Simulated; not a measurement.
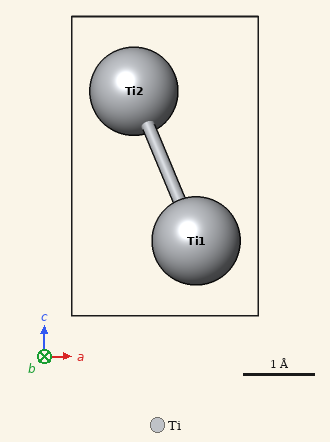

Figure 1. The structure (ball-and-stick view of the cell of the calculation, along the b axis; atoms are numbered from 1 in the order of the input).

Ti: single-point calculation

System: Ti (P6₃/mmc, 2 atoms in the cell).
Method: DFT, LDA, plane waves, PAW, spin-polarised.

The structure derives from a Materials Project entry. Some settings of this run were made unusual or wrong on purpose. Figures and captions count atoms from 1; the log counts them from 0 in places.

Output:
```
Warning: where an SCF of this run starts from atoms to list the orders of its open shells, Ti (sites 0, 1, from 0) starts with 2.00 μB on its 3d shell, in the place of the 7.50 μB that the deck gives it: its open shells can hold no more by Hund's first rule. To start from spheres of the given moment, type scf.initial_density.shell_occupations: []
Engine: dft, x86_64-unknown-linux-gnu
Pseudopotentials: kind: paw
Pseudopotential: Ti, paw, valence charge 12, recommended cutoff 420 eV (normal), Ti.paw
Functional definition: SPW92
  exchange = slater_x
  correlation = pw_c
Crystal: 2 atoms, lattice volume = 34.406 Å³
Basis set: ecut = 420 eV, 687 PW (Γ)
Bands: 24, of which v1, the nominal top of the filled ones, is band 12 counted from 1 (11 counted from 0)
Symmetry: 24 space group operations
Space group: P63/mmc (ITA 194), of the structure as read, at distance tolerance 3.3e-5 Å
Magnetic group: BNS 194.263 (UNI 1493), of the structure as read, at distance tolerance 3.3e-5 Å
k-points: 95 of 1152
Non-local potential: Ti, projectors of the file, l = 0: 3, l = 1: 2, l = 2: 3, l = 3: 1
PAW form: soft (Blöchl's): semilocal exchange-correlation on the pseudo side does not see the compensation charge
PAW frozen core: Ti, regenerated for the run's functional, and the local potential with it (the file was generated under x = pbe(κ = 0.804, μ = 0.2195149727645171), c = pbe(β = 0.06672455060314922))
PAW one-centre angular grid: Ti, 590 points (default); XC on 64 Gauss nodes
Initial density: superposition of atomic densities (chi_scale 0.1, normalization cell)
Starting moments: Σ|m| = 15 μB on 2 of 2 sites
Initial wavefunctions: pseudopotential atomic-orbital guess
Functional: x = slater, c = lda
SCF iter   1: F=—  HF=-4750.887563 eV  |F-HF|=—  |Δ(HF+E_count)|=         —  Δρ=3.19e-1 (↑2.55e-1 ↓3.19e-1)  dr2=1.80e0  dr2_m=2.57e1  M=15.000 μB ∫|m|=15.000 μB  β_m=0.30  ethr=3.10e-3  ⟨swp⟩=5.1  Hψ=16614  notcnv=0
Mixer restart at iter 1: flushing history
preconditioner: auto → none  [metal: Δε(μ)=0.010 eV  Ē_g=n/a eV  σ=0.100 eV  W_gap=0.05  n_scr=8 (ndim 8)  ℏωp=21.5 eV  f_vac=0.000  D(μ)=8.38/eV (n_scr^D=182)  sad-step TF]
SCF iter   2: F=—  HF=-4899.805271 eV  |F-HF|=—  |Δ(HF+E_count)|=         —  Δρ=1.51e-1 (↑1.51e-1 ↓1.49e-1)  dr2=8.67e-2  dr2_m=7.05e0  M=2.105 μB ∫|m|=2.105 μB  β_m=0.30  ethr=3.10e-3  ⟨swp⟩=2.5  Hψ=9553  notcnv=0  defer=341
Mixer restart at iter 2: flushing history
SCF iter   3: F=—  HF=-4900.047087 eV  |F-HF|=—  |Δ(HF+E_count)|=   2.42e-1  Δρ=1.18e-1 (↑1.18e-1 ↓1.14e-1)  dr2=5.87e-2  dr2_m=4.24e0  M=1.611 μB ∫|m|=1.611 μB  β_m=0.63  ethr=3.61e-4  ⟨swp⟩=2.0  Hψ=6493  notcnv=0  defer=343
SCF iter   4: F=—  HF=-4900.467981 eV  |F-HF|=—  |Δ(HF+E_count)|=   4.21e-1  Δρ=9.19e-3 (↑8.59e-3 ↓9.19e-3)  dr2=5.86e-2  dr2_m=8.87e-3  M=0.038 μB ∫|m|=0.055 μB  β_m=0.57  ethr=2.45e-4  ⟨swp⟩=2.5  Hψ=8753  notcnv=0  defer=343
SCF iter   5: F=—  HF=-4900.444563 eV  |F-HF|=—  |Δ(HF+E_count)|=   2.34e-2  Δρ=4.42e-3 (↑4.42e-3 ↓2.66e-3)  dr2=2.31e-3  dr2_m=3.04e-3  M=0.007 μB ∫|m|=0.035 μB  β_m=0.73  ethr=2.44e-4  ⟨swp⟩=2.6  Hψ=8861  notcnv=0  defer=346
SCF iter   6: F=—  HF=-4900.444926 eV  |F-HF|=—  |Δ(HF+E_count)|=   3.63e-4  Δρ=1.29e-3 (↑1.29e-3 ↓7.60e-4)  dr2=1.21e-4  dr2_m=2.97e-4  M=0.013 μB ∫|m|=0.015 μB  β_m=0.83  ethr=9.62e-6  ⟨swp⟩=2.3  Hψ=6718  notcnv=0  defer=346
SCF iter   7: F=—  HF=-4900.445305 eV  |F-HF|=—  |Δ(HF+E_count)|=   3.79e-4  Δρ=3.20e-4 (↑3.20e-4 ↓2.75e-4)  dr2=4.50e-6  dr2_m=2.66e-5  M=0.006 μB ∫|m|=0.006 μB  β_m=0.92  ethr=5.02e-7  ⟨swp⟩=2.5  Hψ=6779  notcnv=0  defer=346
SCF iter   8: F=—  HF=-4900.445331 eV  |F-HF|=—  |Δ(HF+E_count)|=   2.61e-5  Δρ=4.64e-5 (↑1.36e-5 ↓4.64e-5)  dr2=5.71e-7  dr2_m=1.48e-7  M=0.000 μB ∫|m|=0.000 μB  β_m=0.87  ethr=1.88e-8  ⟨swp⟩=2.0  Hψ=6726  notcnv=0  defer=346
SCF iter   9: F=—  HF=-4900.445331 eV  |F-HF|=—  |Δ(HF+E_count)|=   1.64e-8  Δρ=1.15e-5 (↑8.61e-6 ↓1.15e-5)  dr2=4.08e-8  dr2_m=1.84e-8  M=-0.000 μB ∫|m|=0.000 μB  β_m=0.93  ethr=2.38e-9  ⟨swp⟩=1.9  Hψ=5565  notcnv=0  defer=346
SCF iter  10: F=—  HF=-4900.445331 eV  |F-HF|=—  |Δ(HF+E_count)|=   3.16e-8  Δρ=2.49e-6 (↑2.49e-6 ↓1.70e-6)  dr2=2.02e-9  dr2_m=8.06e-10  M=0.000 μB ∫|m|=0.000 μB  β_m=0.91  ethr=1.70e-10  ⟨swp⟩=2.3  Hψ=6413  notcnv=0  defer=346
SCF iter  11: F=—  HF=-4900.445331 eV  |F-HF|=—  |Δ(HF+E_count)|=  1.75e-10  Δρ=4.08e-7 (↑4.08e-7 ↓2.81e-7)  dr2=1.18e-11  dr2_m=3.46e-11  M=0.000 μB ∫|m|=0.000 μB  β_m=0.94  ethr=8.40e-12  ⟨swp⟩=2.6  Hψ=6201  notcnv=0  defer=346
SCF iter  12: F=-4900.445331 eV  HF=-4900.445331 eV  |F-HF|=9.09e-13  |Δ(HF+E_count)|=  5.46e-12  Δρ=2.98e-8 (↑2.98e-8 ↓2.75e-8)  dr2=4.61e-13  dr2_m=1.48e-13  M=0.000 μB ∫|m|=0.000 μB  ethr=1.00e-12  ⟨swp⟩=4.0  Hψ=13715  notcnv=0
SCF 1 converged in 12 iterations: F = -4900.445331 eV  dr2 = 4.61e-13
  greatest PAW one-centre occupation: 0.999 electrons in one spin orbital (limit 2), on the Ti atom at site 1 (counted from 0), in its partial waves of l = 0
```

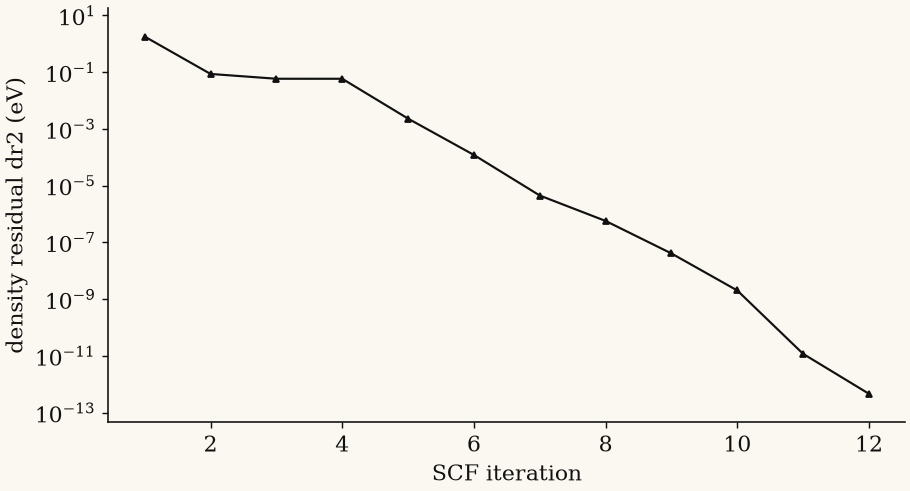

Figure 2. Convergence of the self-consistent field: density residual dr2 against the SCF iteration. The residual falls at every step.

```
WARN: the starting moments were not kept: the SCF closed with an absolute magnetisation of 5.0e-7 μB, where they sum to 15 μB in size (2 sites). That is at most 0.1 of that sum. Measured as dr2_m measures the in/out step, that magnetisation stands 4.9e-14 eV from none, at or under the dr2_threshold of 1.0e-7 eV: it is no larger than a step whose dr2_m would equal this threshold. The system may hold no moment; this SCF shows only that its start led to no more than that. To try another start: raise the starting moments (crystal.atoms[].spin, magnetization.per_species, magnetization.initial_magnetization, or on a non-collinear deck that types none of these the spinor_matrix: blocks that start its atoms; where the total moment is fixed, keep their sum and leave initial_magnetization as it is; typed ones take the place of any that the run laid by itself, positive ones on a crystal's lanthanoids without a Hubbard term where scf.initial_density.shell_occupations: [] is typed) or, if the notice of its spin-set hold's release reads "site moments contracting" or "site moments show no strong build", lengthen the hold (scf.mixing.spin_hold: { on: { confirm: 4 } }). Each may lead to a state that holds a moment. A second SCF, from the converged charge density, with the starting moments and any scf.initial_density.shell_occupations laid on it anew, would have followed, and was not run: the deck does not ask for one (magnetization.retry_lost_moments is false, the default). To let it run, set magnetization.retry_lost_moments: true and run the deck again, where that key's refused combinations let it; where memory then withholds it, that run's warning says so.
SCF converged after 12 iterations
Magnetization: 0.0000 μB (12.0000 up, 12.0000 down)
Absolute magnetization: 0.0000 μB (∫|ρ↑−ρ↓|, with the PAW one-centre terms)
Spin contamination: 0.0000 ħ² per cell (⟨S²⟩ above its minimum at these occupations)
Per-site moments (μB) at R_I (Å): [(1.565848673189732e-7, 1.1390091002176055), (1.565848674687948e-7, 1.1390091002176055)]
Free energy (F): -4900.445331 eV
Harris-Foulkes:  -4900.445331 eV  (|F-HF|=9.09e-13)
Internal energy: -4900.433042 eV  (E = F + TS)
E sigma→0 (E₀):  -4900.439186 eV
Entropy (-TS):   -0.012289 eV (-6.145 meV/atom)
Fermi energy:    13.180581 eV
--- Per-component energies (eV) ---
  E_band       = -313.697334
  E_kinetic    = 545.061182
  E_local      = -1636.718634  (includes V_loc(G=0)·N_el)
  E_nonlocal   = 24.489499
  E_hartree    = 670.092328
  E_xc         = -193.139515
  E_vxc        = -243.040487  (∫ρ·V_xc dr)
  E_paw        = -1998.180340  (= ΣΔE_a)
  E_vpaw       = -343.673741  (= ΣTr[D̂ρ^β])
  E_aug_tail   = 0.000210  (compensation charges beyond the density's cutoff)
  E_ewald      = -2312.689672
  E_core_change = 0.651901  (= ΣΔE_core)
  E_smearing   = -0.012289  (= −TS)
  E_closure    = -0.000000  (closes the sum)
  Σ components = -4900.445331   (vs F -4900.445331, Δ=0.00e0)
--- Forces (eV/Å), atoms counted from 1 ---
  atom   1  Ti     0.00000000    -0.00000000     0.00000000
  atom   2  Ti    -0.00000000     0.00000000    -0.00000000
  max |Σ_I F_I| component: 3.70e-17 eV/Å
--- Stress (GPa, compression-positive) ---
      -10.246682       0.000000       0.000000
        0.000000     -10.246682      -0.000000
        0.000000      -0.000000       0.024525
  P = ⅓ Tr σ = -6.8229 GPa (-68.229 kbar)
--- Band table (eV; the first three rows and the last of 190) ---
  k-point 0 ↑: bands = ["-43.0526", "-42.8217", "-20.0603", "-19.3986", "-19.3986", "-19.1983", "-19.1983", "-19.1292", "7.1037", "10.5237", "13.7689", "13.7689", "14.1867", "14.1867", "14.5187", "14.5187", "14.9021", "15.4950", "16.3793", "16.3793", "22.9606", "27.1214", "30.4762", "30.7575"]
  k-point 1 ↑: bands = ["-43.0440", "-42.8307", "-20.0269", "-19.3910", "-19.3910", "-19.2060", "-19.2060", "-19.1669", "7.2641", "10.5234", "13.5476", "13.5476", "14.3619", "14.3619", "14.5345", "14.5345", "14.8092", "15.0931", "16.4555", "16.4555", "23.6120", "26.9742", "29.9920", "30.7462"]
  k-point 2 ↑: bands = ["-43.0193", "-42.8560", "-19.9307", "-19.3694", "-19.3694", "-19.2730", "-19.2278", "-19.2278", "7.7283", "10.4341", "13.3428", "13.3428", "14.0187", "14.0187", "14.3190", "14.5480", "15.0984", "15.0984", "16.5475", "16.5475", "25.1796", "26.7370", "29.0452", "30.7707"]
  k-point 94 ↓: bands = ["-42.8848", "-42.8848", "-19.8679", "-19.8679", "-19.5278", "-19.5278", "-19.2084", "-19.2084", "11.9031", "11.9031", "12.1766", "12.1766", "13.0275", "13.0275", "14.9696", "14.9696", "16.0638", "16.0638", "19.6044", "19.6044", "21.4005", "21.4005", "22.7630", "22.7630"]
```

The run was set up as follows.

Input file:
```yaml
crystal:
  lattice:
    - [3.0592956146, 0.0, 0.0]
    - [-1.5296478073, 2.6494277199, 0.0]
    - [0.0, 0.0, 4.2448326189]
  atoms:
    - { symbol: Ti, position: [0.6666666667, 0.3333333333, 0.25] }
    - { symbol: Ti, position: [0.3333333333, 0.6666666667, 0.75] }
basis:
  ecutwfc: 420
kpoints:
  mp_grid: { grid: [12, 12, 8] }
hamiltonian:
  xc: lda
scf:
  occupations: { method: gaussian, width: 0.1 }
  max_iter: 80
output:
  forces: true
  eigenvalues: true
  stress: true
magnetization:
  spin_polarized: true
  initial_magnetization: 15
```

Command:
```bash
dft run input.yaml --threads 8 --pin off --max-ram 20480MiB --backend cpu --events-out ev --progress --plain --runs-dir out
```

Outcome:

- outcome: converged
- space group (tolerance 0.01 Å): P6₃/mmc (194)
- electrons treated: 24
- free energy: −4900.4453 eV
- Fermi energy: 13.181 eV
- gap on the k-point mesh: none (metallic)
- net moment of the cell: 0.00 μB
- integrated absolute moment: 0.00 μB
- pressure: −6.82 GPa
- largest force (length of the vector): under 0.001 eV/Å
- hardware: 8 threads of Intel Xeon @ 2.50GHz (Skylake/Cascade Lake), 189 GiB of memory available, shared host
- wall time: 17 s (CPU time 27 s)
- peak memory: 0.47 GiB

A setting was made wrong on purpose: an impossible spin (`magnetization`). It did no harm here: the run converged to the energy of the sound run within 1 meV per atom. Warnings of the run: some starting moments were not kept.
